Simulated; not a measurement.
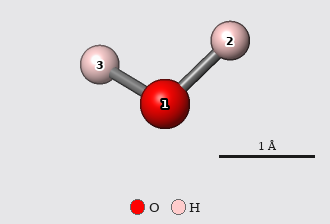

Figure 1. The starting structure (ball-and-stick view, seen at a tilt; atoms are numbered from 1 in the order of the input). Bond lengths as drawn: H–O 0.96 Å.

Geometry relaxation of H2O

- system: H2O
- method: RKS PBE0-D4/def2-TZVP

Figures and captions count atoms from 1; the log counts them from 0 in places.

Input
```yaml
crystal:
  periodic: [false, false, false]
  atoms:
    - {symbol: O, position_ang: [-1.399657, -1.621594, 0.929678]}
    - {symbol: H, position_ang: [-0.549127, -2.007869, 0.707306]}
    - {symbol: H, position_ang: [-1.199281, -0.947686, 1.583714]}
basis:
  gaussian: {orbitals: def2-TZVP}
hamiltonian: {xc: pbe0, dispersion: d4}
relax: {f_tol: 0.005, max_steps: 200}
```

Launch command:
```bash
dft run in.yaml --threads 8 --pin off --events-out ev --progress --plain --max-ram 19148MiB
```

What the program printed
```
Functional definition: PBE0
  name "PBE0"
  cite "Adamo & Barone, J. Chem. Phys. 110, 6158 (1999) doi:10.1063/1.478522"
  cite "Perdew, Burke & Ernzerhof, Phys. Rev. Lett. 77, 3865 (1996) doi:10.1103/PhysRevLett.77.3865"
  parent pbe
  parameter a = 0.25
  parameter kappa = 0.804
  parameter beta = 0.06672455060314922
  exchange = (1 - a)*pbe_x(kappa = kappa, mu = beta*pi^2/3) + a*exact_x
  correlation = pbe_c(beta = beta)
239 factors; their error is unknown
mean field evaluation 1: about -2074.4244 eV, gradient 5.0e1 eV
mean field evaluation 2: about -2069.6243 eV, gradient 7.2e1 eV
mean field evaluation 4: about -2078.3294 eV, gradient 1.6e-1 eV
mean field evaluation 8: about -2078.3329 eV, gradient 2.6e-1 eV
mean field -2078.33301353 eV, -76.3773295026 hartree, gradient 1.2e-5 eV, S^2 0.000000; 0 other end points of the search recorded, 0 dependent functions left out
the calculation of the forces begins
reference -2078.33302757 eV, -76.3773300183 hartree; 5, 5 occupied and 38, 38 virtual orbitals, 239 factors
relax step   1: F+E_penalty+E_count = -2078.33727293 eV  Δ(F+E_penalty+E_count) = +0.000e0 eV  max|allowed force component| = 5.628e-2 eV/Å  Δτ_max = 0.0000 Å  (23 SCF iters, accepted)
these checks for a lower state are left out or cut short: starts, cluster_reference, orbital_swaps, neighbouring_geometries, increment
239 factors; their error is unknown
mean field evaluation 16: about -2078.3294 eV, gradient 2.6e-1 eV
mean field -2078.33305635 eV, -76.3773310761 hartree, gradient 1.2e-5 eV, S^2 0.000000; 0 other end points of the search recorded, 0 dependent functions left out
the calculation of the forces begins
reference -2078.33307037 eV, -76.3773315912 hartree; 5, 5 occupied and 38, 38 virtual orbitals, 239 factors
relax step   2: F+E_penalty+E_count = -2078.33731392 eV  Δ(F+E_penalty+E_count) = -4.099e-5 eV  max|allowed force component| = 2.683e-2 eV/Å  Δτ_max = 0.0006 Å  (27 SCF iters, accepted)
these checks for a lower state are left out or cut short: starts, cluster_reference, orbital_swaps, neighbouring_geometries, increment
239 factors; their error is unknown
mean field -2078.33307652 eV, -76.3773318175 hartree, gradient 1.2e-5 eV, S^2 0.000000; 0 other end points of the search recorded, 0 dependent functions left out
the calculation of the forces begins
reference -2078.33309053 eV, -76.3773323322 hartree; 5, 5 occupied and 38, 38 virtual orbitals, 239 factors
relax step   3: F+E_penalty+E_count = -2078.33733240 eV  Δ(F+E_penalty+E_count) = -1.848e-5 eV  max|allowed force component| = 2.088e-3 eV/Å  Δτ_max = 0.0009 Å  (28 SCF iters, accepted)
239 factors; their error is unknown
mean field evaluation 32: about -2078.3294 eV, gradient 2.5e-1 eV
```

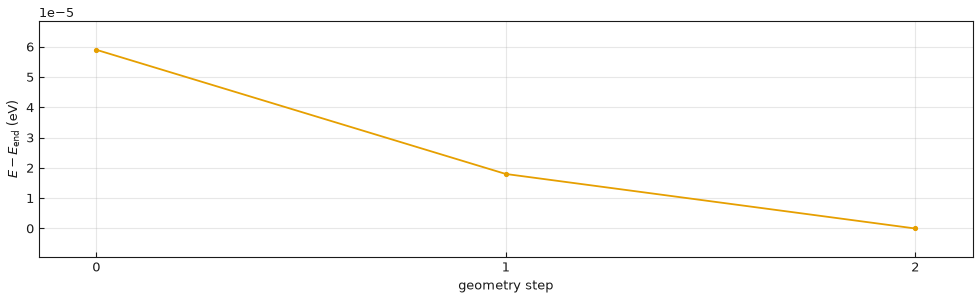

Figure 2. Progress of the relaxation, step by step (the first geometry is step 0 here and step 1 in the log). After 2 geometry steps the energy has fallen by next to nothing (0.0 eV). The largest force component goes from 0.056 to 0.0021 eV/Å. No atom moves by more than 0.005 Å after the best rigid fit.

```
mean field -2078.33307652 eV, -76.3773318175 hartree, gradient 1.2e-5 eV, S^2 0.000000; 1 other end points of the search recorded, 0 dependent functions left out
the calculation of the forces begins
reference -2078.33309053 eV, -76.3773323322 hartree; 5, 5 occupied and 38, 38 virtual orbitals, 239 factors
Total energy: -2078.33734641 eV, -76.3774887328 hartree
Atom 0 at    -1.398319    -1.621228     0.930228 Å, force     0.001243     0.000340     0.000511 eV/Å
Atom 1 at    -0.549395    -2.008707     0.706490 Å, force    -0.001798     0.001748     0.001330 eV/Å
Atom 2 at    -1.200352    -0.947214     1.583981 Å, force     0.000554    -0.002088    -0.001841 eV/Å
Dipole moment:     0.386024     0.105654     0.158560 e Å
```

Trajectory as extended XYZ (Å, eV, eV/Å), 3 frames, from step=1 to step=3
```
3
Properties=species:S:1:pos:R:3:forces:R:3 step=1 energy=-2078.33727
O    -1.3997   -1.6216    0.9297    0.0563   0.0154   0.0231
H    -0.5491   -2.0079    0.7073   -0.0325  -0.0005  -0.0056
H    -1.1993   -0.9477    1.5837   -0.0237  -0.0149  -0.0175
3
Properties=species:S:1:pos:R:3:forces:R:3 step=2 energy=-2078.33731
O    -1.3991   -1.6214    0.9299    0.0268   0.0073   0.0110
H    -0.5493   -2.0081    0.7071   -0.0134  -0.0037  -0.0055
H    -1.1996   -0.9476    1.5837   -0.0134  -0.0036  -0.0055
3
Properties=species:S:1:pos:R:3:forces:R:3 step=3 energy=-2078.33733
O    -1.3983   -1.6212    0.9302    0.0012   0.0003   0.0005
H    -0.5494   -2.0087    0.7065   -0.0018   0.0017   0.0013
H    -1.2004   -0.9472    1.5840    0.0006  -0.0021  -0.0018
```

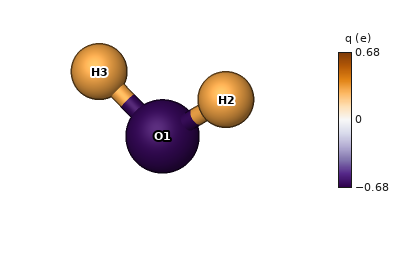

Figure 3. Mulliken charges, as the colour of each atom (ball-and-stick view, seen at a tilt; atoms are numbered from 1 in the order of the input; Mulliken charges depend strongly on the basis). By element: O −0.65 and H +0.32 e.

Key numbers

```tsv
quantity	value
outcome	converged
total energy	−2078.3373 eV
mean-field energy	−2078.3331 eV
dispersion energy	−0.0043 eV
SCF solution under orbital rotations	stable
largest force (length of the vector) at the end	0.003 eV/Å
dipole moment	2.07 D
hardware	8 threads of Arm Neoverse V2, 23 GiB of memory available, shared host
peak memory	0.49 GiB
```

Time and hardware: the PBE0-D4/def2-TZVP relaxation behind this (3 atoms in its input) took 0.35 s of wall time on 8 threads of Arm Neoverse V2. The machine was shared, so the time is rough. The program was a development build.
